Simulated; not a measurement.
# The first electron to leave Ru⁴⁺

Ru⁴⁺ stands in [Kr] 4d(3/2: 4, 5/2: 0). From which sub-shell is an electron easiest to take? Each removal is a run of its own. The parent's configuration is the lowest that an earlier search found at this level.

The numbers are computed with a radial shooting solver on a logarithmic mesh, Libxc functionals (Dirac Kohn-Sham, relativistic LDA (MacDonald-Vosko exchange, VWN5 correlation), spin-unpolarised, spherical densities, finite nucleus), except any that are marked as measured or tabulated.

6 further runs of the same task are left out: 6 set aside as unsound or not needed.

## Step 1: The atom as given

```
element            : ruthenium (Z = 44)
charge             : +4
electrons          : 40
configuration      : [Kr] 4d(3/2: 4, 5/2: 0)
nuclear rms radius : 4.4809 fm
```

In the logs a row gives level, spin channel, occupation and eigenvalue; Etot, Ekin, Encl (electron-nucleus), Eh (Hartree) and Exc are energies, all in hartree; err is the last residual, it the number of iterations.

A shell typed twice in an input gives the lower j, then the higher j.

## Step 2: The parent, Ru⁴⁺

From an earlier run at this level the parent has E = -4517.776756 hartree and these outer levels (eV):

| level | occupation | energy (eV) |
| --- | --- | --- |
| 3p3/2 | 4 | -491.28 |
| 3d3/2 | 4 | -328.23 |
| 3d5/2 | 6 | -323.91 |
| 4s1/2 | 2 | -126.66 |
| 4p1/2 | 2 | -98.724 |
| 4p3/2 | 4 | -95.108 |
| 4d3/2 | 4 | -52.259 |
| 4d5/2 | 0 | -51.797 |

## Step 3: Remove 4d3/2: [Kr] 4d(3/2: 3, 5/2: 0)

Settings of this run:

```text
Z 44
configuration [Kr] 4d3 4d0
relativity Dirac
functional lda_x_rel,vwn5
spin unpolarised
j_filling energy
nucleus finite rms 4.4809 fm
c 137.035999084
```

The program printed:

```text
1s1/2   1   2.0000        -803.94113786
2s1/2   1   2.0000        -117.98713214
2p1/2   1   2.0000        -109.39114862
2p3/2   1   4.0000        -104.62098730
3s1/2   1   2.0000         -22.90966489
3p1/2   1   2.0000         -19.55174620
3p3/2   1   4.0000         -18.73994724
3d3/2   1   4.0000         -12.75037974
3d5/2   1   6.0000         -12.59124803
4s1/2   1   2.0000          -5.28737195
4p1/2   1   2.0000          -4.24958358
4p3/2   1   4.0000          -4.11257862
4d3/2   1   3.0000          -2.49692654
4d5/2   1   0.0000          -2.47827454
Etot -4515.571297253333
Ekin 4687.165784583308
Encl -10822.840159859777
Eh 1741.2388787502464
Exc -121.13580072711011
err 5.518752997793936e-10
it 14
```

E − E(parent) = 60.014 eV.

## Step 4: Remove 4p3/2: [Ar] 3d10 4s2 4p(1/2: 2, 3/2: 3) 4d(3/2: 4, 5/2: 0)

Changes since step 3:

```diff
@@ -1,3 +1,3 @@
 Z 44
-configuration [Kr] 4d3 4d0
+configuration [Ar] 3d10 4s2 4p2 4p3 4d4 4d0
 relativity Dirac
```

The program printed:

```text
1s1/2   1   2.0000        -804.07898299
2s1/2   1   2.0000        -118.08178747
2p1/2   1   2.0000        -109.49136685
2p3/2   1   4.0000        -104.71999216
3s1/2   1   2.0000         -23.00075433
3p1/2   1   2.0000         -19.64315703
3p3/2   1   4.0000         -18.83104974
3d3/2   1   4.0000         -12.83931756
3d5/2   1   6.0000         -12.68012662
4s1/2   1   2.0000          -5.34308155
4p1/2   1   2.0000          -4.30145586
4p3/2   1   3.0000          -4.16293393
4d3/2   1   4.0000          -2.53696944
4d5/2   1   0.0000          -2.51790847
Etot -4513.950452296144
Ekin 4685.543190591192
Encl -10816.48050601957
Eh 1737.9848764461562
Exc -120.99801331392224
err 6.485906026518509e-10
it 14
```

E − E(parent) = 104.12 eV.

## Step 5: Remove 4p1/2: [Ar] 3d10 4s2 4p(1/2: 1, 3/2: 4) 4d(3/2: 4, 5/2: 0)

Changes since step 4:

```diff
@@ -1,3 +1,3 @@
 Z 44
-configuration [Ar] 3d10 4s2 4p2 4p3 4d4 4d0
+configuration [Ar] 3d10 4s2 4p1 4p4 4d4 4d0
 relativity Dirac
```

The program printed:

```text
1s1/2   1   2.0000        -804.09881656
2s1/2   1   2.0000        -118.09653167
2p1/2   1   2.0000        -109.50637090
2p3/2   1   4.0000        -104.73489129
3s1/2   1   2.0000         -23.01388802
3p1/2   1   2.0000         -19.65631793
3p3/2   1   4.0000         -18.84413954
3d3/2   1   4.0000         -12.85240240
3d5/2   1   6.0000         -12.69318980
4s1/2   1   2.0000          -5.34970269
4p1/2   1   1.0000          -4.30747531
4p3/2   1   4.0000          -4.16870968
4d3/2   1   4.0000          -2.54125532
4d5/2   1   0.0000          -2.52213264
Etot -4513.81180850304
Ekin 4685.110252620783
Encl -10815.46501957714
Eh 1737.5265336638645
Exc -120.98357521054784
err 6.456048810258493e-10
it 14
```

E − E(parent) = 107.89 eV.

## Step 6: Remove 4s1/2: [Ar] 3d10 4s1 4p6 4d(3/2: 4, 5/2: 0)

Changes since step 5:

```diff
@@ -1,3 +1,3 @@
 Z 44
-configuration [Ar] 3d10 4s2 4p1 4p4 4d4 4d0
+configuration [Ar] 3d10 4s1 4p6 4d4 4d0
 relativity Dirac
```

The program printed:

```text
1s1/2   1   2.0000        -804.12681216
2s1/2   1   2.0000        -118.12758187
2p1/2   1   2.0000        -109.53490286
2p3/2   1   4.0000        -104.76373733
3s1/2   1   2.0000         -23.04761904
3p1/2   1   2.0000         -19.68963707
3p3/2   1   4.0000         -18.87738881
3d3/2   1   4.0000         -12.88577276
3d5/2   1   6.0000         -12.72654447
4s1/2   1   1.0000          -5.36688564
4p1/2   1   2.0000          -4.32307889
4p3/2   1   4.0000          -4.18371538
4d3/2   1   4.0000          -2.55255512
4d5/2   1   0.0000          -2.53327868
Etot -4512.76878977274
Ekin 4683.974500117945
Encl -10812.267928434607
Eh 1736.4715299110196
Exc -120.94689136709769
err 6.41956211102744e-10
it 14
```

E − E(parent) = 136.27 eV.

## Step 7: Ion rearranged (move 4d3/2 to 5s1/2 after a removal): [Kr] 4d(3/2: 2, 5/2: 0) 5s1

Changes since step 6:

```diff
@@ -1,3 +1,3 @@
 Z 44
-configuration [Ar] 3d10 4s1 4p6 4d4 4d0
+configuration [Kr] 4d2 4d0 5s1
 relativity Dirac
```

The program printed:

```text
1s1/2   1   2.0000        -804.18646436
2s1/2   1   2.0000        -118.25196451
2p1/2   1   2.0000        -109.65478741
2p3/2   1   4.0000        -104.88497881
3s1/2   1   2.0000         -23.15820400
3p1/2   1   2.0000         -19.80068276
3p3/2   1   4.0000         -18.98831729
3d3/2   1   4.0000         -13.00167206
3d5/2   1   6.0000         -12.84232152
4s1/2   1   2.0000          -5.48843982
4p1/2   1   2.0000          -4.44206578
4p3/2   1   4.0000          -4.30180096
4d3/2   1   2.0000          -2.66139765
4d5/2   1   0.0000          -2.64171932
5s1/2   1   1.0000          -1.96220340
Etot -4514.909092481441
Ekin 4686.638972495668
Encl -10812.789826479311
Eh 1732.0188992276371
Exc -120.77713772543514
err 6.283277734844984e-10
it 14
```

E − E(parent) = 78.033 eV.

## Step 8: Ion rearranged (move 4d3/2 to 5p1/2 after a removal): [Kr] 4d(3/2: 2, 5/2: 0) 5p(1/2: 1, 3/2: 0)

Changes since step 7:

```diff
@@ -1,3 +1,3 @@
 Z 44
-configuration [Kr] 4d2 4d0 5s1
+configuration [Kr] 4d2 4d0 5p1 5p0
 relativity Dirac
```

The program printed:

```text
1s1/2   1   2.0000        -804.21917474
2s1/2   1   2.0000        -118.28534462
2p1/2   1   2.0000        -109.68760030
2p3/2   1   4.0000        -104.91786251
3s1/2   1   2.0000         -23.19232162
3p1/2   1   2.0000         -19.83471083
3p3/2   1   4.0000         -19.02234211
3d3/2   1   4.0000         -13.03572257
3d5/2   1   6.0000         -12.87637295
4s1/2   1   2.0000          -5.52045821
4p1/2   1   2.0000          -4.47343154
4p3/2   1   4.0000          -4.33293912
4d3/2   1   2.0000          -2.69003591
4d5/2   1   0.0000          -2.67025421
5p1/2   1   1.0000          -1.67110949
5p3/2   1   0.0000          -1.64021115
Etot -4514.599075757799
Ekin 4686.30934412235
Encl -10810.908688133179
Eh 1730.7371131145362
Exc -120.73684486150665
err 7.000363961441366e-10
it 14
```

E − E(parent) = 86.469 eV.

## Step 9: All runs together

| case | final configuration | Δ-SCF (eV) | −ε of the level emptied (eV) |
| --- | --- | --- | --- |
| remove 4d3/2 | [Kr] 4d(3/2: 3, 5/2: 0) | 60.014 | 52.259 |
| ion rearranged (move 4d3/2 to 5s1/2 after a removal) | [Kr] 4d(3/2: 2, 5/2: 0) 5s1 | 78.033 | - |
| ion rearranged (move 4d3/2 to 5p1/2 after a removal) | [Kr] 4d(3/2: 2, 5/2: 0) 5p(1/2: 1, 3/2: 0) | 86.469 | - |
| remove 4p3/2 | [Ar] 3d10 4s2 4p(1/2: 2, 3/2: 3) 4d(3/2: 4, 5/2: 0) | 104.12 | 95.108 |
| remove 4p1/2 | [Ar] 3d10 4s2 4p(1/2: 1, 3/2: 4) 4d(3/2: 4, 5/2: 0) | 107.89 | 98.724 |
| remove 4s1/2 | [Ar] 3d10 4s1 4p6 4d(3/2: 4, 5/2: 0) | 136.27 | 126.66 |

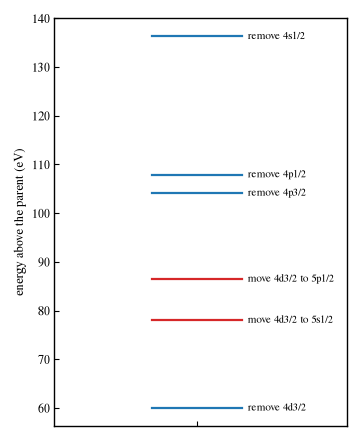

Cost of each removal (blue) and rearrangement (red).

In words: The 4d3/2 electron leaves first, at 60.014 eV; the next cheapest, 4p3/2, costs 104.12 eV. 4d3/2 is also the highest occupied level of the parent. NIST lists 59 eV (theoretical), between the same two configurations. Spin polarisation and multiplet splitting are left out, so open shells lie too high by an amount that depends on their filling.

Run times: 7 timed runs behind this needed 0.1 to 0.12 s of wall time each (median 0.1 s), on one thread (processor not recorded).
